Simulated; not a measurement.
# RbLuSe₂: n-type power factor against doping

RbLuSe₂, trigonal, space group R3̄m (No. 166), a = 4.092 Å and c = 23.539 Å, at 600 K. The bands were computed in the unnamed code with PBEsol on 18 × 18 × 18 k-points. Transport follows from them with one relaxation time τ for all states and with bands that stay as they are when carriers are added.

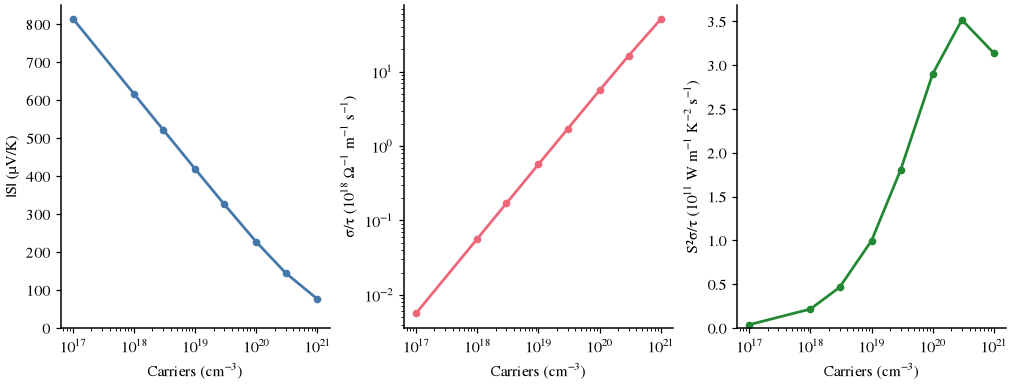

More electrons conduct better but lower |S|; S²σ weighs the two. Of the dopings shown, 3 × 10²⁰ cm⁻³ gives the largest S²σ/τ, 3.52 × 10¹¹ W m⁻¹ K⁻² s⁻¹, with |S| = 145 µV/K. To turn this into a power factor one needs τ, which these bands don't give: with τ = 10 fs it would be 35 µW cm⁻¹ K⁻². Dopants may not dissolve in such amounts. Spin–orbit coupling is left out.

Measured cost of this study's runs, whether or not they are used above (unnamed code, PBEsol, RbLuSe2, 4 atoms, cutoff 420 eV), all on 2 threads of Intel Xeon 6975P-C (Granite Rapids), shared host:

| run | k-mesh | dense mesh | runs | wall time |
| --- | --- | --- | --- | --- |
| SCF | 6×6×6 | – | 1 | 2.7 s |
| cell relaxation | 9×9×9 | – | 2 | 23 to 34 s each |
| SCF, dense-mesh levels and bands, from a saved state | 9×9×9 | 18×18×18 | 1 | 40 s |
| SCF and states at listed k-points, from a saved state | 9×9×9 | – | 1 | 14 s |
